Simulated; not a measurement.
## Run report: LuInNi4, single-point calculation

LuInNi4 (F-43m, 6 atoms in the cell), computed with DFT PBE, scalar-relativistic, plane waves, PAW, spin-polarised.

The structure derives from a Materials Project entry.

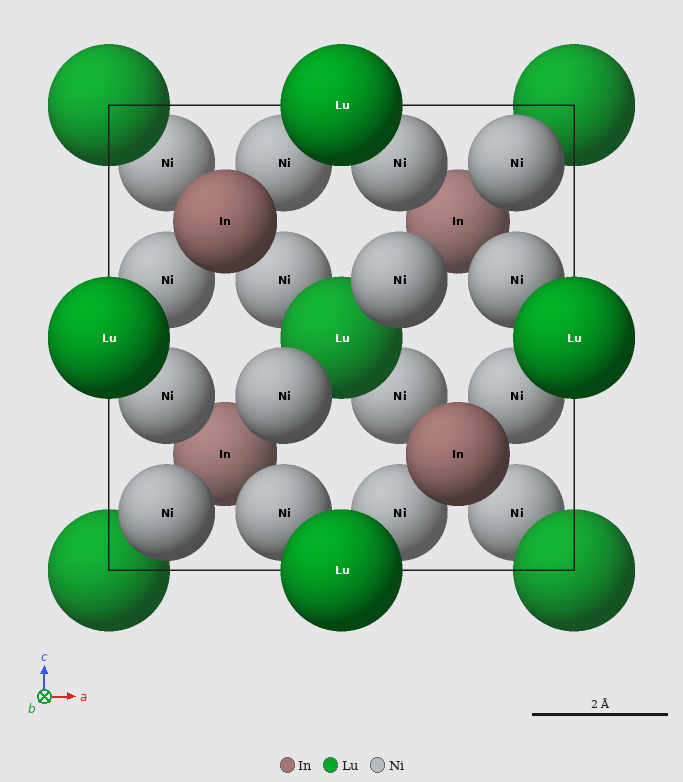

The input geometry (spheres-only view of the cell 4 times as large as that of the calculation, set on its symmetry axes, along the b axis). An atom can appear more than once, as a periodic image.

## Input file
```yaml
crystal:
  lattice:
    - [0.0, 3.46999607, 3.46999607]
    - [3.46999607, 0.0, 3.46999607]
    - [3.46999607, 3.46999607, 0.0]
  atoms:
    - { symbol: In, position: [0.25, 0.25, 0.25] }
    - { symbol: Lu, position: [0.5, 0.5, 0.5] }
    - { symbol: Ni, position: [0.87575728, 0.87575728, 0.37272816], spin: 0.8 }
    - { symbol: Ni, position: [0.87575728, 0.37272816, 0.87575728], spin: 0.8 }
    - { symbol: Ni, position: [0.87575728, 0.87575728, 0.87575728], spin: 0.8 }
    - { symbol: Ni, position: [0.37272816, 0.87575728, 0.87575728], spin: 0.8 }
basis:
  ecutwfc: 420
kpoints:
  mp_grid: { grid: [4, 4, 4] }
hamiltonian:
  xc: pbe
scf:
  occupations: { method: gaussian, width: 0.1 }
  lower_state_search: "off"
output:
  forces: true
  stress: true
  eigenvalues: true
  populations: true
magnetization:
  spin_polarized: true
```

Launched with:
```bash
dft run input.yaml --threads 8 --pin off --max-ram 14336MiB --backend cpu --events-out ev --progress --plain --runs-dir out
```

## Log
```
Lu: projections on atomic orbitals take those of the free atom [Kr 4d10] 4f14 5s2 5p6 5d1 6s2, of charge +0.00 (hamiltonian.pseudopotentials.projection_atoms); the dataset's partial waves leave at most 5.1e-5 of an orbital's norm unspanned inside its sphere
Engine: dft, x86_64-unknown-linux-gnu
Pseudopotentials: kind: paw
Pseudopotential: In, paw, valence charge 13, recommended cutoff 420 eV (normal), In.paw
Pseudopotential: Lu, paw, valence charge 25, recommended cutoff 420 eV (normal), Lu.paw
Pseudopotential: Ni, paw, valence charge 18, recommended cutoff 420 eV (normal), Ni.paw
Functional definition: PBE
  parameter kappa = 0.804
  parameter beta = 0.06672455060314922
  exchange = pbe_x(kappa = kappa, mu = beta*pi^2/3)
  correlation = pbe_c(beta = beta)
Crystal: 6 atoms, lattice volume = 83.564 Å³
Basis set: ecut = 420 eV, 1639 PW (Γ), exchange–correlation on 72×72×72 points (8 copies of the dense FFT grid, shifted against one another)
Bands: 68, of which v1, the nominal top of the filled ones, is band 55 counted from 1 (54 counted from 0)
Symmetry: 24 space group operations
Space group: F-43m (ITA 216), of the structure as read, at distance tolerance 4.4e-5 Å
Magnetic group: BNS 216.74 (UNI 1576), of the structure as read, at distance tolerance 4.4e-5 Å
k-points: 8 of 64 (time reversal used)
Non-local potential: In, projectors of the file, l = 0: 2, l = 1: 2, l = 2: 2, l = 3: 2
Non-local potential: Lu, projectors of the file, l = 0: 3, l = 1: 2, l = 2: 2, l = 3: 3
Non-local potential: Ni, projectors of the file, l = 0: 3, l = 1: 2, l = 2: 3, l = 3: 1
PAW form: soft (Blöchl's): semilocal exchange-correlation on the pseudo side does not see the compensation charge
PAW one-centre angular grid: In, 590 points (default); XC on 64 Gauss nodes
PAW one-centre angular grid: Lu, 590 points (default); XC on 64 Gauss nodes
PAW one-centre angular grid: Ni, 590 points (default); XC on 64 Gauss nodes
Initial density: superposition of atomic densities (chi_scale 0.1, normalization cell, long waves kept (reshape's long-wave potential 0.00 eV rms))
Starting moments: Σ|m| = 3.2 μB on 4 of 6 sites
Initial wavefunctions: pseudopotential atomic-orbital guess
Functional: x = pbe(κ = 0.804, μ = 0.2195149727645171), c = pbe(β = 0.06672455060314922)
iter 1 solved again at ethr=3.08e-3 eV; its pass at ethr=3.10e-3 eV (dr2=3.39e0 eV) is discarded
SCF iter   1: F=—  HF=-43692.408977 eV  |F-HF|=—  |Δ(HF+E_count)|=         —  Δρ=5.24e-2 (↑5.24e-2 ↓5.19e-2)  dr2=3.39e0  dr2_m=1.69e0  M=0.890 μB ∫|m|=1.311 μB  β_m=0.30  ethr=3.08e-3  ⟨swp⟩=1.4  Hψ=5837  notcnv=0
preconditioner: auto → Kerker (q_TF=auto, 2.856 Å⁻¹)  [metal: Δε(μ)=0.045 eV  Ē_g=11.183 eV  σ=0.100 eV  W_gap=0.24  n_scr=26 (ndim 8)  ℏωp=35.4 eV  f_vac=0.000  D(μ)=4.55/eV (n_scr^D=58)]
spin=Collinear: Kerker preconditioning applied to the charge; magnetization (m = ρ↑ − ρ↓) channel mixes plain (no charge-response kernel on spin).
SCF iter   2: F=—  HF=-43692.102361 eV  |F-HF|=—  |Δ(HF+E_count)|=   3.07e-1  Δρ=5.07e-2 (↑3.48e-2 ↓5.07e-2)  dr2=2.53e0  dr2_m=1.19e0  M=0.672 μB ∫|m|=1.088 μB  β_m=0.30  ethr=3.08e-3  ⟨swp⟩=3.1  Hψ=2078  notcnv=0  defer=1
SCF iter   3: F=—  HF=-43691.737584 eV  |F-HF|=—  |Δ(HF+E_count)|=   3.65e-1  Δρ=3.50e-2 (↑3.50e-2 ↓2.69e-2)  dr2=8.09e-1  dr2_m=6.47e-1  M=0.669 μB ∫|m|=1.021 μB  β_m=0.30  ethr=2.30e-3  ⟨swp⟩=2.8  Hψ=1959  notcnv=0  defer=88
SCF iter   4: F=—  HF=-43691.495827 eV  |F-HF|=—  |Δ(HF+E_count)|=   2.42e-1  Δρ=2.35e-2 (↑2.35e-2 ↓2.32e-2)  dr2=1.04e-1  dr2_m=3.88e-1  M=0.637 μB ∫|m|=0.922 μB  β_m=0.30  ethr=7.36e-4  ⟨swp⟩=3.5  Hψ=1812  notcnv=0  defer=92
SCF iter   5: F=—  HF=-43691.467802 eV  |F-HF|=—  |Δ(HF+E_count)|=   2.80e-2  Δρ=1.78e-2 (↑1.78e-2 ↓1.65e-2)  dr2=1.17e-2  dr2_m=2.21e-1  M=0.628 μB ∫|m|=0.861 μB  β_m=0.30  ethr=9.49e-5  ⟨swp⟩=2.7  Hψ=2435  notcnv=0  defer=92
SCF iter   6: F=—  HF=-43691.489349 eV  |F-HF|=—  |Δ(HF+E_count)|=   2.15e-2  Δρ=1.58e-2 (↑1.58e-2 ↓1.07e-2)  dr2=2.11e-2  dr2_m=1.32e-1  M=0.616 μB ∫|m|=0.806 μB  β_m=0.30  ethr=1.07e-5  ⟨swp⟩=2.1  Hψ=1698  notcnv=0  defer=92
SCF iter   7: F=—  HF=-43691.487983 eV  |F-HF|=—  |Δ(HF+E_count)|=   1.37e-3  Δρ=1.17e-2 (↑9.24e-3 ↓1.17e-2)  dr2=6.43e-3  dr2_m=8.17e-2  M=0.599 μB ∫|m|=0.758 μB  β_m=0.30  ethr=1.07e-5  ⟨swp⟩=2.2  Hψ=1998  notcnv=0  defer=92
SCF iter   8: F=—  HF=-43691.502990 eV  |F-HF|=—  |Δ(HF+E_count)|=   1.50e-2  Δρ=8.46e-3 (↑8.46e-3 ↓8.11e-3)  dr2=4.46e-4  dr2_m=5.25e-2  M=0.582 μB ∫|m|=0.716 μB  β_m=0.30  ethr=5.84e-6  ⟨swp⟩=2.1  Hψ=2136  notcnv=0  defer=92
Mixer restart at iter 8: flushing history
spin-set hold released at iteration 8 (site moments contracting): the magnetisation degrees of freedom join the quasi-Newton model from the next iteration; the mixer history was flushed
SCF iter   9: F=—  HF=-43691.506129 eV  |F-HF|=—  |Δ(HF+E_count)|=   3.14e-3  Δρ=6.86e-3 (↑6.63e-3 ↓6.86e-3)  dr2=1.14e-4  dr2_m=3.48e-2  M=0.564 μB ∫|m|=0.680 μB  β_m=0.51  ethr=4.05e-7  ⟨swp⟩=2.6  Hψ=1994  notcnv=0  defer=92
SCF iter  10: F=—  HF=-43691.513476 eV  |F-HF|=—  |Δ(HF+E_count)|=   7.35e-3  Δρ=4.25e-3 (↑4.25e-3 ↓7.69e-4)  dr2=7.15e-3  dr2_m=4.63e-3  M=0.475 μB ∫|m|=0.536 μB  β_m=0.47  ethr=1.03e-7  ⟨swp⟩=3.4  Hψ=2690  notcnv=0  defer=92
SCF iter  11: F=—  HF=-43691.513463 eV  |F-HF|=—  |Δ(HF+E_count)|=   1.25e-5  Δρ=1.42e-3 (↑7.56e-4 ↓1.42e-3)  dr2=4.10e-4  dr2_m=8.88e-4  M=0.424 μB ∫|m|=0.471 μB  β_m=0.73  ethr=1.03e-7  ⟨swp⟩=3.2  Hψ=2428  notcnv=0  defer=92
SCF iter  12: F=—  HF=-43691.513761 eV  |F-HF|=—  |Δ(HF+E_count)|=   2.97e-4  Δρ=6.31e-4 (↑3.83e-4 ↓6.31e-4)  dr2=8.33e-5  dr2_m=1.88e-4  M=0.389 μB ∫|m|=0.422 μB  β_m=0.87  ethr=1.03e-7  ⟨swp⟩=2.6  Hψ=1862  notcnv=0  defer=92
SCF iter  13: F=—  HF=-43691.514035 eV  |F-HF|=—  |Δ(HF+E_count)|=   2.74e-4  Δρ=5.55e-4 (↑5.55e-4 ↓1.62e-4)  dr2=2.42e-4  dr2_m=5.36e-5  M=0.363 μB ∫|m|=0.388 μB  β_m=0.78  ethr=7.57e-8  ⟨swp⟩=3.2  Hψ=2063  notcnv=0  defer=92
SCF iter  14: F=—  HF=-43691.514012 eV  |F-HF|=—  |Δ(HF+E_count)|=   2.31e-5  Δρ=4.79e-4 (↑4.79e-4 ↓2.13e-4)  dr2=2.41e-4  dr2_m=2.15e-5  M=0.350 μB ∫|m|=0.373 μB  β_m=0.81  ethr=7.57e-8  ⟨swp⟩=3.1  Hψ=1813  notcnv=0  defer=92
SCF iter  15: F=—  HF=-43691.514014 eV  |F-HF|=—  |Δ(HF+E_count)|=   2.53e-6  Δρ=1.71e-4 (↑9.48e-5 ↓1.71e-4)  dr2=3.78e-5  dr2_m=1.80e-6  M=0.327 μB ∫|m|=0.347 μB  β_m=0.90  ethr=7.57e-8  ⟨swp⟩=2.1  Hψ=1870  notcnv=0  defer=92
SCF iter  16: F=—  HF=-43691.514016 eV  |F-HF|=—  |Δ(HF+E_count)|=   1.51e-6  Δρ=9.27e-5 (↑3.77e-5 ↓9.27e-5)  dr2=8.98e-6  dr2_m=9.00e-7  M=0.323 μB ∫|m|=0.343 μB  β_m=0.95  ethr=3.44e-8  ⟨swp⟩=1.8  Hψ=1169  notcnv=0  defer=92
SCF iter  17: F=—  HF=-43691.514016 eV  |F-HF|=—  |Δ(HF+E_count)|=   2.49e-7  Δρ=2.80e-5 (↑2.80e-5 ↓1.40e-5)  dr2=1.88e-7  dr2_m=3.27e-7  M=0.319 μB ∫|m|=0.339 μB  β_m=0.98  ethr=8.16e-9  ⟨swp⟩=1.9  Hψ=1704  notcnv=0  defer=92
iter 18 did not close the SCF: its close was put off for a magnetic moment that had not settled (scf_convergence_deferred on its scf_iter line)
SCF iter  18: F=-43691.514016 eV  HF=-43691.514016 eV  |F-HF|=2.27e-8  |Δ(HF+E_count)|=   2.94e-7  Δρ=9.40e-6 (↑9.40e-6 ↓4.14e-6)  dr2=2.70e-8  dr2_m=3.23e-8  M=0.317 μB ∫|m|=0.336 μB  β_m=0.95  ethr=9.09e-11  ⟨swp⟩=13.2  Hψ=6742  notcnv=0
iter 19 did not close the SCF: its close was put off for a magnetic moment that had not settled (scf_convergence_deferred on its scf_iter line)
SCF iter  19: F=-43691.514016 eV  HF=-43691.514016 eV  |F-HF|=2.69e-10  |Δ(HF+E_count)|=   3.39e-8  Δρ=1.93e-6 (↑1.93e-6 ↓1.72e-6)  dr2=4.75e-10  dr2_m=2.46e-9  M=0.316 μB ∫|m|=0.335 μB  β_m=0.97  ethr=2.45e-11  ⟨swp⟩=3.0  Hψ=4257  notcnv=0
SCF iter  20: F=-43691.514016 eV  HF=-43691.514016 eV  |F-HF|=1.13e-9  |Δ(HF+E_count)|=   2.44e-9  Δρ=8.79e-7 (↑8.79e-7 ↓4.75e-7)  dr2=9.58e-10  dr2_m=8.64e-11  M=0.315 μB ∫|m|=0.335 μB  ethr=1.00e-12  ⟨swp⟩=2.0  Hψ=3820  notcnv=0
WARN: the net moment that the starting moments add up to was not kept: the SCF closed with a net magnetisation of 3.1e-1 μB in size, at most 0.1 of the 3.2 μB that the starting moments add up to as vectors. Its absolute magnetisation is 3.4e-1 μB, where they sum to 3.2 μB in size (4 sites): that figure counts also what cancels out within the cell. The system's net moment may be that small; this SCF shows only that its start led to no larger one. To try another start: change the starting moments (crystal.atoms[].spin, magnetization.per_species, magnetization.initial_magnetization, or on a non-collinear deck that types none of these the spinor_matrix: blocks that start its atoms; where the total moment is fixed, keep their sum and leave initial_magnetization as it is; typed ones take the place of any that the run laid by itself, positive ones on a crystal's lanthanoids without a Hubbard term where scf.initial_density.shell_occupations: [] is typed); see also scf.mixing.spin_hold.
SCF 1 converged in 20 iterations: F = -43691.514016 eV  dr2 = 9.58e-10
  greatest PAW one-centre occupation: 1.001 electrons in one spin orbital (limit 2), on the Ni atom at site 5 (counted from 0), in its partial waves of l = 1
```

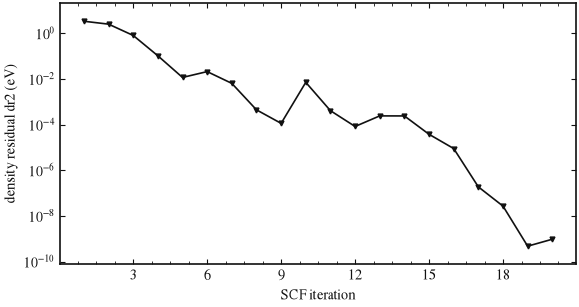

Convergence of the self-consistent field: density residual dr2 against the SCF iteration. The residual falls unevenly and jumps up by a factor of two or more 3 times on the way down.

```
SCF converged after 20 iterations
Magnetization: 0.3153 μB (55.1576 up, 54.8424 down)
Absolute magnetization: 0.3351 μB (∫|ρ↑−ρ↓|, with the PAW one-centre terms)
Spin contamination: 0.0086 ħ² per cell (⟨S²⟩ above its minimum at these occupations)
Per-site moments (μB) at R_I (Å): [(0.0040579573463181435, 1.1861842245385446), (0.0019697961801366714, 1.1874915116033011), (0.07788810744222902, 1.0060020730029102), (0.07788810744222935, 1.0060020730029102), (0.07788810744222924, 1.0060020730029102), (0.07788810744222892, 1.0060020730029102)]
Free energy (F): -43691.514016 eV
Harris-Foulkes:  -43691.514016 eV  (|F-HF|=1.13e-9)
Internal energy: -43691.475368 eV  (E = F + TS)
E sigma→0 (E₀):  -43691.494692 eV
Entropy (-TS):   -0.038649 eV (-6.441 meV/atom)
Fermi energy:    17.887761 eV
--- Per-component energies (eV) ---
  E_band       = -971.604926
  E_kinetic    = 1805.400933
  E_local      = -21773.358435  (includes V_loc(G=0)·N_el)
  E_nonlocal   = 3489.052337
  E_hartree    = 9187.160331
  E_xc         = -777.258149
  E_vxc        = -801.225755  (∫ρ·V_xc dr)
  E_paw        = -18054.913856  (= ΣΔE_a)
  E_vpaw       = -2065.801664  (= ΣTr[D̂ρ^β])
  E_aug_tail   = 0.002211  (compensation charges beyond the density's cutoff)
  E_ewald      = -17567.560740
  E_smearing   = -0.038649  (= −TS)
  E_closure    = -0.000000  (closes the sum)
  Σ components = -43691.514016   (vs F -43691.514016, Δ=0.00e0)
--- Forces (eV/Å), atoms counted from 1 ---
  atom   1  In    -0.00000000    -0.00000000    -0.00000000
  atom   2  Lu    -0.00000000     0.00000000    -0.00000000
  atom   3  Ni     0.02572923     0.02572923    -0.02572923
  atom   4  Ni     0.02572923    -0.02572923     0.02572923
  atom   5  Ni    -0.02572923    -0.02572923    -0.02572923
  atom   6  Ni    -0.02572923     0.02572923     0.02572923
  max |Σ_I F_I| component: 1.11e-16 eV/Å
--- Stress (GPa, compression-positive) ---
        4.070168       0.000000       0.000000
       -0.000000       4.070168      -0.000000
       -0.000000      -0.000000       4.070168
  P = ⅓ Tr σ = 4.0702 GPa (40.702 kbar)
--- Band table (eV; the first three rows and the last of 16) ---
  k-point 0 ↑: bands = ["-85.2546", "-85.2272", "-85.2272", "-85.2272", "-45.8312", "-45.6953", "-45.6953", "-45.6953", "-45.6400", "-45.6400", "-45.5794", "-45.5794", "-45.5794", "-45.5657", "-45.5657", "-45.5657", "-37.7675", "-8.5503", "-8.5503", "-8.5503", "3.2516", "3.2516", "3.2516", "3.2649", "3.2649", "8.3848", "13.1743", "13.3664", "13.3664", "13.3664", "13.4202", "13.4202", "13.4202", "13.5294", "14.2338", "14.2338", "14.2338", "14.5126", "14.5126", "14.5126", "15.1460", "15.1460", "16.7549", "16.7549", "16.7549", "16.8309", "16.8309", "16.8309", "16.8411", "16.8411", "17.3150", "17.3150", "17.3150", "17.8416", "17.8416", "17.8416", "17.9772", "18.7846", "18.7846", "20.4755", "21.9606", "21.9606", "21.9606", "24.9350", "24.9350", "24.9350", "26.7161", "27.0046"]
  k-point 1 ↑: bands = ["-85.2518", "-85.2300", "-85.2272", "-85.2272", "-45.8124", "-45.6938", "-45.6879", "-45.6879", "-45.6346", "-45.6346", "-45.6003", "-45.5860", "-45.5860", "-45.5720", "-45.5720", "-45.5657", "-37.7673", "-8.5580", "-8.5505", "-8.5505", "3.2394", "3.2485", "3.2485", "3.2671", "3.2671", "9.0553", "12.8258", "13.3744", "13.3808", "13.3808", "13.4029", "13.4029", "13.4182", "13.4344", "13.9709", "14.2872", "14.2872", "14.5624", "14.8211", "14.8211", "15.2825", "15.2825", "16.0478", "16.1820", "16.1820", "16.4154", "16.4713", "16.4713", "16.8135", "16.8777", "16.8777", "17.0974", "17.0974", "17.8415", "17.9019", "17.9019", "18.1636", "19.5914", "19.5914", "20.9202", "21.7172", "21.7172", "21.9495", "24.8231", "24.8231", "25.6480", "27.1581", "27.1581"]
  k-point 2 ↑: bands = ["-85.2478", "-85.2340", "-85.2272", "-85.2272", "-45.7897", "-45.6899", "-45.6804", "-45.6804", "-45.6273", "-45.6174", "-45.6174", "-45.6087", "-45.6087", "-45.5741", "-45.5741", "-45.5657", "-37.7671", "-8.5655", "-8.5508", "-8.5508", "3.2245", "3.2519", "3.2519", "3.2632", "3.2632", "10.4155", "11.4159", "13.3732", "13.3823", "13.3823", "13.4070", "13.4116", "13.4116", "13.4162", "14.0647", "14.3476", "14.3476", "14.7652", "15.0846", "15.0846", "15.5040", "15.6149", "15.6656", "15.6656", "15.8101", "15.8101", "15.8815", "15.8815", "16.7963", "16.8308", "16.8308", "16.9844", "16.9844", "17.8414", "18.1111", "18.2189", "18.2189", "19.9804", "20.2131", "20.2131", "20.7608", "20.7608", "24.7907", "25.7091", "25.7091", "26.0444", "27.2749", "27.2749"]
  k-point 7 ↓: bands = ["-85.1461", "-85.1437", "-85.1311", "-85.1311", "-45.6438", "-45.6335", "-45.5652", "-45.5626", "-45.5411", "-45.5342", "-45.5281", "-45.5247", "-45.4964", "-45.4954", "-45.4940", "-45.4939", "-37.7663", "-8.5581", "-8.5574", "-8.5526", "3.2352", "3.2359", "3.2453", "3.2651", "3.2692", "11.1429", "12.4740", "13.0510", "13.1672", "13.3953", "13.3973", "13.4045", "13.4098", "13.4134", "13.4209", "13.5073", "14.9014", "15.0848", "15.1187", "15.2356", "15.2391", "15.2916", "15.5672", "15.7153", "15.8331", "15.9438", "15.9966", "16.3610", "16.5473", "16.5792", "16.6020", "16.6869", "17.2183", "17.2549", "17.3403", "17.5892", "18.9218", "20.4330", "20.5243", "20.6187", "21.3243", "23.1089", "24.3759", "24.6164", "25.6288", "26.5873", "27.1723", "27.2525"]
--- Löwdin populations: 6 sites ---
  site symbol       q [e]    m [muB]
     0     In     13.5443     0.0130
     1     Lu     25.1957     0.0086
     2     Ni     17.6361     0.0751
     3     Ni     17.6361     0.0751
     4     Ni     17.6361     0.0751
     5     Ni     17.6361     0.0751
  spilling = 0.006504 (of n_electrons = 110.000000)
```

## File populations.tsv
```
# site	symbol	l	j	q_up	q_dn
# orbitals = lowdin
# n_electrons = 110.000000
# spilling = 0.006504
# projection_atom_Lu: [Kr 4d10] 4f14 5s2 5p6 5d1 6s2
0	In	0_5S	-	0.579714	0.579582
0	In	1_5P	-	1.213221	1.200404
0	In	2_4D	-	4.985689	4.985675
1	Lu	0_5S	-	0.987722	0.987717
1	Lu	0_6S	-	0.320822	0.315696
1	Lu	1_5P	-	2.990487	2.990533
1	Lu	2_5D	-	1.308979	1.305554
1	Lu	3_4F	-	6.994127	6.994070
2	Ni	0_3S	-	0.994787	0.994801
2	Ni	0_4S	-	0.372799	0.373004
2	Ni	1_3P	-	2.997549	2.997509
2	Ni	2_3D	-	4.490495	4.415193
3	Ni	0_3S	-	0.994787	0.994801
3	Ni	0_4S	-	0.372799	0.373004
3	Ni	1_3P	-	2.997549	2.997509
3	Ni	2_3D	-	4.490495	4.415193
4	Ni	0_3S	-	0.994787	0.994801
4	Ni	0_4S	-	0.372799	0.373004
4	Ni	1_3P	-	2.997549	2.997509
4	Ni	2_3D	-	4.490495	4.415193
5	Ni	0_3S	-	0.994787	0.994801
5	Ni	0_4S	-	0.372799	0.373004
5	Ni	1_3P	-	2.997549	2.997509
5	Ni	2_3D	-	4.490495	4.415193
```

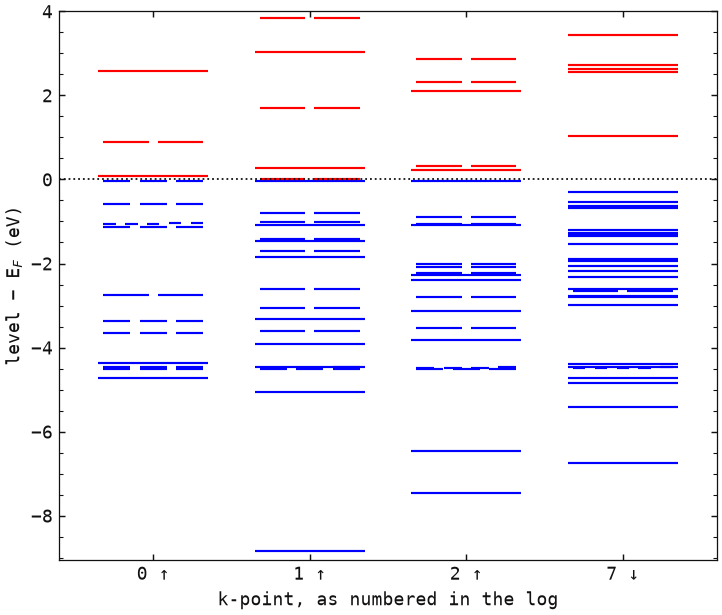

Kohn–Sham levels near the Fermi level (dotted) at the few k-points that the log prints; levels within 0.02 eV of each other stand side by side. The system is metallic on the full mesh.

## Summary

```json
{"quantity": "outcome", "value": "converged"}
{"quantity": "space group (tolerance 0.01 Å)", "value": "F-43m (216)"}
{"quantity": "electrons treated", "value": "110"}
{"quantity": "free energy", "value": "−43691.5140 eV"}
{"quantity": "Fermi energy", "value": "17.888 eV"}
{"quantity": "gap on the k-point mesh", "value": "none (metallic)"}
{"quantity": "net moment of the cell", "value": "0.32 μB"}
{"quantity": "integrated absolute moment", "value": "0.34 μB"}
{"quantity": "pressure", "value": "4.07 GPa"}
{"quantity": "largest force (length of the vector)", "value": "0.045 eV/Å"}
{"quantity": "hardware", "value": "8 threads of Intel Xeon (Granite Rapids), 32 GiB of memory available, shared host"}
{"quantity": "wall time", "value": "2.1 s (CPU time 13 s)"}
{"quantity": "peak memory", "value": "0.62 GiB"}
```

## Notes

The electronic state found may not be the lowest one.
